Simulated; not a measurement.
## C_O in CaO (Fm-3m), charge −2

How does the lattice of CaO (Fm-3m) respond to C_O at charge −2, and which states lie at the filling edge? The model is a cell of 54 host atoms with 1 O taken out and 1 C put in.

Calculated with an electronic-structure code; plane-wave PAW DFT, r2SCAN; relaxation and single points of a defect supercell at fixed charge in a uniform background.

## Step 1: The starting structure

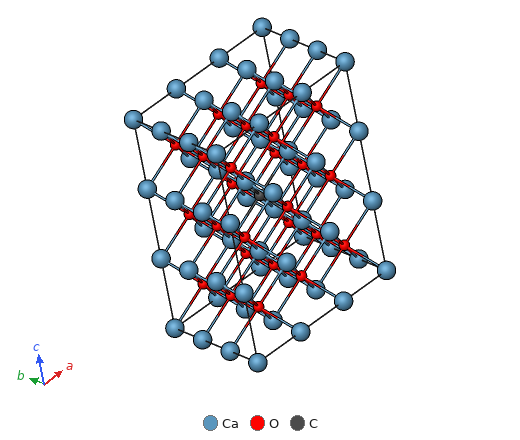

Start, viewed slightly off an axis; calcium blue, oxygen red, carbon dark grey. Bonds to atoms that aren't drawn are left out. Some periodic images of atoms are drawn too.

The cell holds 54 atoms: 27 Ca, 26 O and 1 C. Its edges and angles: a = 10.173 Å, b = 10.173 Å, c = 10.173 Å, α = 60.0°, β = 60.0°, γ = 60.0°. It derives from CaO (space group Fm-3m). Nearest the centre at fractional (0.500, 0.500, 0.500): C28 at 0.00 Å, Ca47 at 2.40 Å, Ca51 at 2.40 Å, Ca35 at 2.40 Å, Ca33 at 2.40 Å, Ca45 at 2.40 Å, Ca29 at 2.40 Å, O24 at 3.39 Å. The cell carries charge −2.

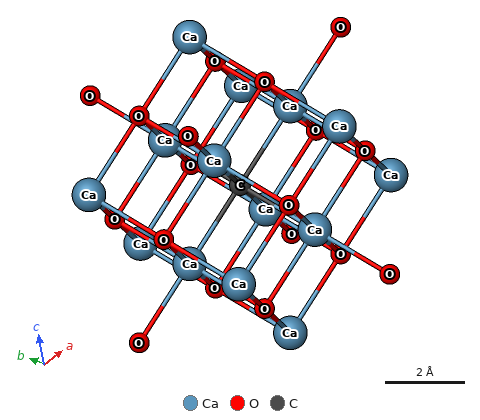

The atoms within 5 Å of the centre.

Structure file:

```xyz
54
Lattice="0.0000 7.1931 7.1931 7.1931 0.0000 7.1931 7.1931 7.1931 0.0000" Properties=species:S:1:pos:R:3 pbc="T T T"
Ca    0.0000    0.0000    0.0000
O     2.3977    2.3977    2.3977
Ca    2.3977    2.3977    0.0000
O     4.7954    4.7954    2.3977
Ca    4.7954    4.7954    0.0000
O     7.1931    7.1931    2.3977
Ca    2.3977    0.0000    2.3977
O     4.7954    2.3977    4.7954
Ca    4.7954    2.3977    2.3977
O     7.1931    4.7954    4.7954
Ca    7.1931    4.7954    2.3977
O     9.5908    7.1931    4.7954
Ca    4.7954    0.0000    4.7954
O     7.1931    2.3977    7.1931
Ca    7.1931    2.3977    4.7954
O     9.5908    4.7954    7.1931
Ca    9.5908    4.7954    4.7954
O    11.9885    7.1931    7.1931
Ca    0.0000    2.3977    2.3977
O     2.3977    4.7954    4.7954
Ca    2.3977    4.7954    2.3977
O     4.7954    7.1931    4.7954
Ca    4.7954    7.1931    2.3977
O     7.1931    9.5908    4.7954
Ca    2.3977    2.3977    4.7954
O     4.7954    4.7954    7.1931
Ca    4.7954    4.7954    4.7954
C     7.1931    7.1931    7.1931
Ca    7.1931    7.1931    4.7954
O     9.5908    9.5908    7.1931
Ca    4.7954    2.3977    7.1931
O     7.1931    4.7954    9.5908
Ca    7.1931    4.7954    7.1931
O     9.5908    7.1931    9.5908
Ca    9.5908    7.1931    7.1931
O    11.9885    9.5908    9.5908
Ca    0.0000    4.7954    4.7954
O     2.3977    7.1931    7.1931
Ca    2.3977    7.1931    4.7954
O     4.7954    9.5908    7.1931
Ca    4.7954    9.5908    4.7954
O     7.1931   11.9885    7.1931
Ca    2.3977    4.7954    7.1931
O     4.7954    7.1931    9.5908
Ca    4.7954    7.1931    7.1931
O     7.1931    9.5908    9.5908
Ca    7.1931    9.5908    7.1931
O     9.5908   11.9885    9.5908
Ca    4.7954    4.7954    9.5908
O     7.1931    7.1931   11.9885
Ca    7.1931    7.1931    9.5908
O     9.5908    9.5908   11.9885
Ca    9.5908    9.5908    9.5908
O    11.9885   11.9885   11.9885
```

The host's dielectric constants go in as inputs: 3.85 for the electrons alone, 16.67 with the ions, computed on the host (DFPT, PBEsol, on the r2SCAN cell), and a cell off the functional's own equilibrium shifts the ionic part.

The cell's shortest repeat is 10.2 Å.

## Step 2: Relaxing the atoms, r2SCAN

Random displacements of about 0.05 Å break the site symmetry at the start, so that the relaxation can reach a distorted minimum if there is one. Forces are taken at one point at (¼, ¼, ¼). The cell holds 2 electrons more than the neutral one, with a uniform background that keeps it neutral on the whole.

qm2.relax/input.yaml

```yaml
crystal:
  lattice:
    - [0.0, 2.39769239, 2.39769239]
    - [2.39769239, 0.0, 2.39769239]
    - [2.39769239, 2.39769239, 0.0]
  atoms:
    - { symbol: Ca, position: [0.0, 0.0, 0.0] }
    - { symbol: O, position: [0.5, 0.5, 0.5] }
  supercell: [3, 3, 3]
  defects: [{ substitution: { at: 27, symbol: C } }]
total_charge: -2
basis:
  ecutwfc: 500
  xc_grid: 2
hamiltonian:
  xc: r2scan
  pseudopotentials: { kind: paw, paw: { folder: soft_1 } }
kpoints:
  mp_grid: { grid: [1, 1, 1], shift: [0.25, 0.25, 0.25] }
scf:
  occupations: { method: fixed }
  max_iter: 100
output:
  forces: true
  charged_corrections: { epsilon: 3.85, static_epsilon: 16.67 }
relax:
  f_tol: 0.02
  max_steps: 80
  random_displacement: { amplitude: 0.05, seed: 4486 }
checkpoint:
  write: "../qm2.relax.run"
  compress: false
  write_wavefunctions: true
  write_every: 100000
```

Command:

```console
$ dft run input.yaml --threads 4 --pin off --max-ram 15073MiB --backend cpu --events-out ev --progress --plain --runs-dir out
```

Numbers of over 12 decimals in the logs are rounded to 6 here.

The log of the run:

```text
[... repeated set-up lines and file paths are left out, and long positions are rounded to six places ...]
Engine: dft, aarch64-unknown-linux-gnu
Pseudopotentials: kind: paw
Pseudopotential: Ca, paw, valence charge 10, recommended cutoff 500 eV (meta_gga), soft_1/Ca.paw
Pseudopotential: O, paw, valence charge 6, recommended cutoff 500 eV (meta_gga), soft_1/O.paw
Pseudopotential: C, paw, valence charge 4, recommended cutoff 500 eV (meta_gga), soft_1/C.paw
Functional definition: r2SCAN
  parameter k0 = 0.174
  parameter k1 = 0.065
  parameter a1 = 4.9479
  exchange = r2scan_x(k0 = k0, k1 = k1, a1 = a1)
  correlation = r2scan_c
Crystal: 54 atoms, lattice volume = 744.345 Å³
Basis set: ecut = 500 eV, 18883 PW (Γ), exchange–correlation on 150×150×150 points (8 copies of the dense FFT grid, shifted against one another)
Bands: 270, of which v1, the nominal top of the filled ones, is band 216 counted from 1 (215 counted from 0)
Symmetry: 1 space group operations
k-points: 1
Non-local potential: Ca, projectors of the file, l = 0: 3, l = 1: 2, l = 2: 2
Non-local potential: O, projectors of the file, l = 0: 2, l = 1: 2, l = 2: 1
Non-local potential: C, projectors of the file, l = 0: 2, l = 1: 2, l = 2: 1
PAW form: soft (Blöchl's): semilocal exchange-correlation on the pseudo side does not see the compensation charge
PAW frozen core: Ca, regenerated for the run's functional (the file was generated under x = pbe(κ = 0.804, μ = 0.219515), c = pbe(β = 0.066725))
PAW frozen core: O, regenerated for the run's functional (the file was generated under x = pbe(κ = 0.804, μ = 0.219515), c = pbe(β = 0.066725))
PAW frozen core: C, regenerated for the run's functional (the file was generated under x = pbe(κ = 0.804, μ = 0.219515), c = pbe(β = 0.066725))
PAW one-centre angular grid: Ca, 302 points (default); XC on 160 Gauss nodes
PAW one-centre angular grid: O, 302 points (default); XC on 160 Gauss nodes
PAW one-centre angular grid: C, 302 points (default); XC on 219 of its mesh's 2255 points in the sphere
Initial density: superposition of atomic densities (chi_scale 0.1, normalization cell, long waves kept (reshape's long-wave potential 0.23 eV rms))
Initial wavefunctions: pseudopotential atomic-orbital guess
Functional: x = r2scan, c = r2scan; τ floored in thin density (d = 2e-4 eV/Å³)
SCF iter   1: F=—  HF=-64309.253467 eV  |F-HF|=—  |Δ(HF+E_count)|=         —  Δρ=1.01e-1  dr2=9.70e1  dr2_τ=2.35e0  ethr=3.10e-3  ⟨swp⟩=8.0  Hψ=1137  notcnv=0  defer=54
preconditioner: auto → Resta (q_TF=auto, 2.492 Å⁻¹)  ε∞=3.1  [insulator: Δε(μ)=2.767 eV  Ē_g=18.282 eV  n_scr=180 (ndim 8)  ℏωp=26.5 eV  f_vac=0.000  ε∞_Penn≈3.1]
SCF iter   2: F=—  HF=-64294.499182 eV  |F-HF|=—  |Δ(HF+E_count)|=    1.48e1  Δρ=4.03e-2  dr2=1.41e1  dr2_τ=2.67e0  ethr=3.10e-3  ⟨swp⟩=4.0  Hψ=499  notcnv=0  defer=54
SCF iter   3: F=—  HF=-64293.722790 eV  |F-HF|=—  |Δ(HF+E_count)|=   7.76e-1  Δρ=1.88e-2  dr2=3.04e0  dr2_τ=1.91e-1  ethr=3.10e-3  ⟨swp⟩=3.0  Hψ=370  notcnv=0  defer=54
SCF iter   4: F=—  HF=-64294.540852 eV  |F-HF|=—  |Δ(HF+E_count)|=   8.18e-1  Δρ=6.16e-3  dr2=4.35e-1  dr2_τ=4.35e-2  ethr=7.04e-4  ⟨swp⟩=5.0  Hψ=608  notcnv=0  defer=51
SCF iter   5: F=—  HF=-64294.586817 eV  |F-HF|=—  |Δ(HF+E_count)|=   4.60e-2  Δρ=2.79e-3  dr2=1.14e-1  dr2_τ=7.36e-3  ethr=1.01e-4  ⟨swp⟩=4.0  Hψ=377  notcnv=0  defer=51
SCF iter   6: F=—  HF=-64294.577975 eV  |F-HF|=—  |Δ(HF+E_count)|=   8.84e-3  Δρ=6.43e-4  dr2=3.44e-3  dr2_τ=4.03e-4  ethr=2.65e-5  ⟨swp⟩=3.0  Hψ=310  notcnv=0  defer=52
SCF iter   7: F=—  HF=-64294.580738 eV  |F-HF|=—  |Δ(HF+E_count)|=   2.76e-3  Δρ=2.36e-4  dr2=3.44e-4  dr2_τ=3.30e-5  ethr=7.97e-7  ⟨swp⟩=2.0  Hψ=372  notcnv=0  defer=52
SCF iter   8: F=—  HF=-64294.580890 eV  |F-HF|=—  |Δ(HF+E_count)|=   1.52e-4  Δρ=1.15e-4  dr2=7.30e-5  dr2_τ=1.05e-5  ethr=7.96e-8  ⟨swp⟩=2.0  Hψ=331  notcnv=0  defer=52
SCF iter   9: F=-64294.580889 eV  HF=-64294.580890 eV  |F-HF|=8.39e-7  |Δ(HF+E_count)|=   1.26e-7  Δρ=2.04e-5  dr2=3.35e-6  dr2_τ=2.72e-7  ethr=2.31e-9  ⟨swp⟩=4.0  Hψ=834  notcnv=0
SCF 1 converged in 9 iterations: F = -64294.580889 eV  dr2 = 3.35e-6
  greatest PAW one-centre occupation: 0.995 electrons in one spin orbital (limit 2), on the Ca atom at site 10 (counted from 0), in its partial waves of l = 0
relax step   1: F+E_penalty+E_count = -64294.58088940 eV  Δ(F+E_penalty+E_count) = +0.000e0 eV  max|allowed force component| = 1.455e0 eV/Å  Δτ_max = 0.0000 Å  (9 SCF iters, dr2 threshold 1.00e-5 eV, accepted)
[... the SCF cycles and remarks between the steps are left out from here to the last step ...]
relax step   2: F+E_penalty+E_count = -64295.23961905 eV  Δ(F+E_penalty+E_count) = -6.587e-1 eV  max|allowed force component| = 1.811e0 eV/Å  Δτ_max = 0.1995 Å  (6 SCF iters, dr2 threshold 1.00e-4 eV, accepted)
relax step   3: F+E_penalty+E_count = -64295.97857452 eV  Δ(F+E_penalty+E_count) = -7.390e-1 eV  max|allowed force component| = 5.245e-2 eV/Å  Δτ_max = 0.1053 Å  (6 SCF iters, dr2 threshold 1.00e-4 eV, accepted)
relax step   4: F+E_penalty+E_count = -64295.97858100 eV  Δ(F+E_penalty+E_count) = -6.483e-6 eV  max|allowed force component| = 5.381e-2 eV/Å  Δτ_max = 0.0000 Å  (4 SCF iters, accepted)
relax step   5: F+E_penalty+E_count = -64295.98093542 eV  Δ(F+E_penalty+E_count) = -2.354e-3 eV  max|allowed force component| = 2.569e-2 eV/Å  Δτ_max = 0.0045 Å  (6 SCF iters, accepted)
relax step   6: F+E_penalty+E_count = -64295.98146550 eV  Δ(F+E_penalty+E_count) = -5.301e-4 eV  max|allowed force component| = 2.580e-2 eV/Å  Δτ_max = 0.0056 Å  (6 SCF iters, accepted)
SCF iter   1: F=—  HF=-64295.977716 eV  |F-HF|=—  |Δ(HF+E_count)|=         —  Δρ=2.88e-4  dr2=5.76e-4  dr2_τ=6.89e-3  ethr=1.06e-6  ⟨swp⟩=5.0  Hψ=596  notcnv=0  defer=52
SCF iter   2: F=—  HF=-64295.980207 eV  |F-HF|=—  |Δ(HF+E_count)|=   2.49e-3  Δρ=1.36e-4  dr2=1.28e-4  dr2_τ=1.31e-5  ethr=1.33e-7  ⟨swp⟩=2.0  Hψ=506  notcnv=0  defer=52
SCF iter   3: F=—  HF=-64295.980182 eV  |F-HF|=—  |Δ(HF+E_count)|=   2.53e-5  Δρ=6.26e-5  dr2=2.12e-5  dr2_τ=3.79e-6  ethr=2.97e-8  ⟨swp⟩=2.0  Hψ=399  notcnv=0  defer=49
SCF iter   4: F=—  HF=-64295.981651 eV  |F-HF|=—  |Δ(HF+E_count)|=   1.47e-3  Δρ=1.93e-5  dr2=1.43e-6  dr2_τ=3.86e-7  ethr=4.91e-9  ⟨swp⟩=2.0  Hψ=325  notcnv=0  defer=48
SCF iter   5: F=—  HF=-64295.981652 eV  |F-HF|=—  |Δ(HF+E_count)|=   1.22e-6  Δρ=5.75e-6  dr2=1.61e-7  dr2_τ=4.29e-8  ethr=3.31e-10  ⟨swp⟩=2.0  Hψ=438  notcnv=0  defer=48
SCF iter   6: F=-64295.981652 eV  HF=-64295.981652 eV  |F-HF|=6.75e-9  |Δ(HF+E_count)|=   5.51e-8  Δρ=1.69e-6  dr2=1.09e-8  dr2_τ=1.01e-9  ethr=2.31e-11  ⟨swp⟩=4.0  Hψ=707  notcnv=0
SCF 7 converged in 6 iterations: F = -64295.981652 eV  dr2 = 1.09e-8
relax step   7: F+E_penalty+E_count = -64295.98165236 eV  Δ(F+E_penalty+E_count) = -1.869e-4 eV  max|allowed force component| = 1.542e-2 eV/Å  Δτ_max = 0.0053 Å  (6 SCF iters, accepted)
NSCF: frozen V_eff on 1 k-points
the band table was solved once a step of the walk had ended and its energy, with any forces and stress, was formed, with the checks that follow a solve (1235 applications of the Hamiltonian). They found nothing against the state; [...]
iter 1 solved again at ethr=2.52e-12 eV; its pass at ethr=3.10e-3 eV (dr2=1.09e-8 eV) is discarded
SCF iter   1: F=—  HF=-64295.981652 eV  |F-HF|=—  |Δ(HF+E_count)|=         —  Δρ=1.69e-6  dr2=1.09e-8  dr2_τ=1.01e-9  ethr=2.52e-12  ⟨swp⟩=3.0  Hψ=981  notcnv=0
SCF iter   2: F=-64295.981652 eV  HF=-64295.981652 eV  |F-HF|=1.96e-9  |Δ(HF+E_count)|=   6.98e-9  Δρ=9.29e-7  dr2=3.38e-9  dr2_τ=4.65e-10  ethr=2.52e-12  ⟨swp⟩=3.0  Hψ=493  notcnv=0
SCF 8 converged in 2 iterations: F = -64295.981652 eV  dr2 = 3.38e-9
NSCF: frozen V_eff on 1 k-points
the band table was solved once a step of the walk had ended and its energy, with any forces and stress, was formed, with the checks that follow a solve (863 applications of the Hamiltonian). They found nothing against the state; [...]
SCF converged after 2 iterations
Free energy (F): -64295.981652 eV
Harris-Foulkes:  -64295.981652 eV  (|F-HF|=1.96e-9)
Internal energy: -64295.981652 eV  (E = F + TS)
E sigma→0 (E₀):  -64295.981652 eV
Fermi energy:    10.540970 eV
--- Per-component energies (eV) ---
  E_band       = -3009.054177
  E_kinetic    = 11478.886750
  E_local      = -23814.212996  (includes V_loc(G=0)·N_el)
  E_nonlocal   = 3793.913916
  E_hartree    = 7903.306845
  E_xc         = -5398.886618
  E_vxc        = -7683.547050  (∫ρ·V_xc dr)
  E_paw        = -27908.202349  (= ΣΔE_a)
  E_vpaw       = -3060.827213  (= ΣTr[D̂ρ^β])
  E_aug_tail   = 0.007004  (compensation charges beyond the density's cutoff)
  E_vtau       = 470.111579  (kinetic-family band-sum trace: ∫τ·v_τ [+ j·A + Jᵃ·Aᵃ] dr)
  E_ewald      = -30343.980992
  E_core_change = -6.813213  (= ΣΔE_core)
  E_smearing   = -0.000000  (= −TS)
  E_closure    = 0.000000  (closes the sum)
  E_deformation_potential = -38.702167  (in the stress; not in F)
  Σ components = -64295.981652   (vs F -64295.981652, Δ=0.00e0)
--- Forces (eV/Å), atoms counted from 1 ---
  atom   1  Ca     0.00101558    -0.00007094    -0.00102674
  atom   2  O      0.00223648    -0.00036165     0.00036065
  [... 25 atoms left out ...]
  atom  28  C      0.00018127     0.00033777     0.00062384
  atom  29  Ca     0.00198338     0.00422200    -0.00052385
  [... 3 atoms left out ...]
  atom  33  Ca     0.01517461     0.00015085     0.00353811
  [... 1 atom left out ...]
  atom  35  Ca     0.00140980    -0.01533964    -0.00011494
  [... 4 atoms left out ...]
  atom  40  O     -0.00024827     0.00035263     0.00039535
  [... 3 atoms left out ...]
  atom  44  O      0.00057933    -0.00009644    -0.00019710
  atom  45  Ca     0.00007748     0.01422153    -0.00015515
  atom  46  O      0.00062081    -0.00157708    -0.00014991
  atom  47  Ca    -0.01425097     0.00006086    -0.00428140
  [... 3 atoms left out ...]
  atom  51  Ca    -0.00099025    -0.00395980    -0.00252755
  [... 3 atoms left out ...]
  max |Σ_I F_I| component: 1.36e-2 eV/Å
--- Charged-cell corrections in eV (Makov–Payne, q = -2.000 e, ε = 16.670) ---
  F (periodic)     = -64295.981652  (uncorrected; the corrections below are reported, never added to it)
  E_corr1          = +0.550589  (monopole, q²α_M/2εL)
  F Makov-Payne    = -64295.431063  (F + E_corr1; no measured alignment; for a localised charge, not one spread in a band: unchecked)
  no potential alignment in this run, which stands beside a crystal: run the host's input off dft write-host-input, and read the two finished runs by dft place-levels (neither reads a slab, a wire or a sheet, whose cell leaves a vacuum)
--- Band table (eV) ---
  k-point 0: bands = ["-31.7775", "-31.7668", "-31.7398", "-31.7391", [... 262 left out ...] "15.8025", "15.8656", "15.8661", "15.8898"]
--- Relaxed structure (7 steps of the walk, 7 accepted, 0 SCFs on fresh bases) ---
  F+E_penalty+E_count = -64295.98165236 eV   max|allowed force component| = 1.542e-2 eV/Å
  atoms:
    - { symbol: Ca, position: [-0.000189, -1.9244255831145216e-5, 0.000514] }
    - { symbol: O, position: [0.166693, 0.166835, 0.167419] }
    [... 25 atoms left out ...]
    - { symbol: C, position: [0.499831, 0.499980, 0.500471] }
    - { symbol: Ca, position: [0.334865, 0.335065, 0.665675] }
    [... 3 atoms left out ...]
    - { symbol: Ca, position: [0.334951, 0.665079, 0.335482] }
    [... 1 atom left out ...]
    - { symbol: Ca, position: [0.334699, 0.664800, 0.665540] }
    [... 4 atoms left out ...]
    - { symbol: O, position: [0.840972, 0.158812, 0.500520] }
    [... 3 atoms left out ...]
    - { symbol: O, position: [0.841018, 0.499980, 0.159301] }
    - { symbol: Ca, position: [0.664950, 0.335134, 0.335454] }
    - { symbol: O, position: [0.840884, 0.499959, 0.500506] }
    - { symbol: Ca, position: [0.664678, 0.334882, 0.665513] }
    [... 3 atoms left out ...]
    - { symbol: Ca, position: [0.664784, 0.664914, 0.335292] }
    [... 3 atoms left out ...]
```

The job ended after 1.8 min (4 threads of Arm Neoverse V1, shared host; peak memory 1.9 GiB).

Step by step:

```
step  energy less that of the first step (eV)  largest force component (eV/Å)
   1                                   0.0000                          1.4548
   2                                  -0.6587                          1.8112
   3                                  -1.3977                          0.0525
   4                                  -1.3977                          0.0538
   5                                  -1.4000                          0.0257
   6                                  -1.4006                          0.0258
   7                                  -1.4008                          0.0154
```

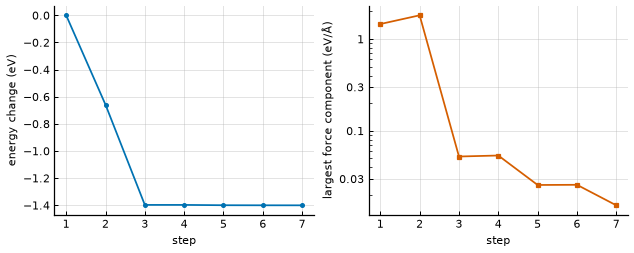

Energy and largest force along the relaxation.

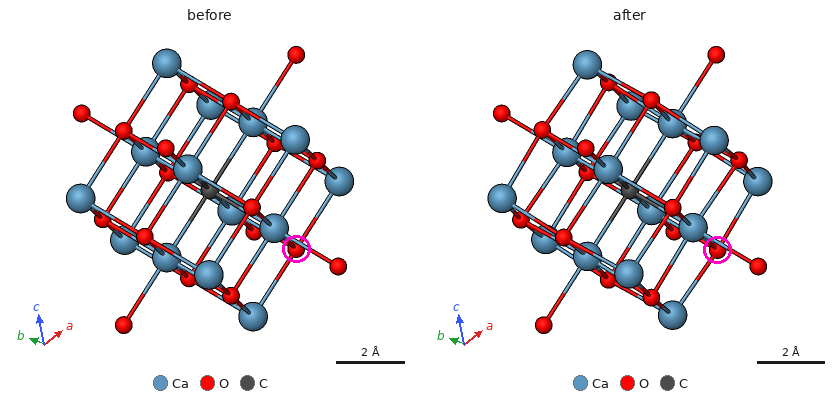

Before and after: the atoms that start within 5 Å of the centre. O44, which moves most, is ringed if it is among them.

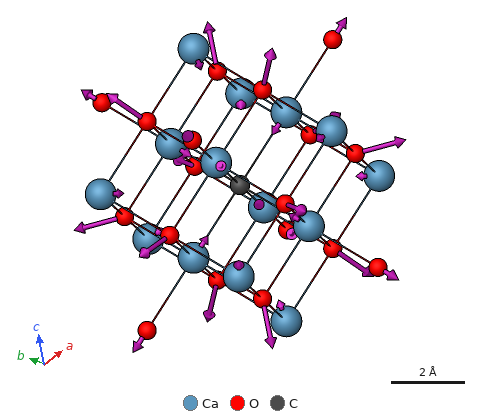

Displacements in the relaxation from the typed sites near the centre, exaggerated, the mean shift taken out; the longest in the cell stands for 0.08 Å.

The atoms that moved most (Å, from the sites as typed, ahead of the random displacement, the mean shift of all atoms taken out):

```
atom      dx      dy      dz  length
 O44  -0.057   0.000   0.057   0.080
 O32   0.000  -0.057   0.057   0.080
 O40  -0.056   0.056   0.000   0.080
 O24   0.000   0.056  -0.056   0.080
 O12   0.056   0.000  -0.056   0.080
 O16   0.056  -0.056   0.000   0.080
 O26  -0.056  -0.056   0.000   0.079
 O46   0.000   0.056   0.056   0.079
```

The largest force component ends at 0.0154 eV/Å, within the tolerance of 0.02 eV/Å. The energy fell by 1.40 eV, counted from the randomly displaced start.

Neighbours of C28 at the end:

```
atom  distance (Å)
Ca45         2.373
Ca33         2.373
Ca29         2.373
Ca51         2.373
Ca47         2.373
Ca35         2.373
 O22         3.469
 O10         3.469
 O34         3.469
 O46         3.469
 O26         3.470
 O30         3.470
 O40         3.470
 O16         3.470
 O32         3.471
 O44         3.471
```

(Part 1 of 2 ends here.)

[Logs are printed without paths, hosts, clocks, repeated set-up lines and the standing remarks that a program may print on its own settings, such as how far it seeks lower states.]

[Hosts, paths, dates, database ids (printed as entryN), source tags and the programs' standing remarks are cut or masked in the printed files.]

[A defect's name tells the site on which it was built; relaxed atoms can leave that site.]

[For some hosts the program warned that the k-mesh of the response run may be too coarse for force constants and the static dielectric constant; such warnings are not shown here.]
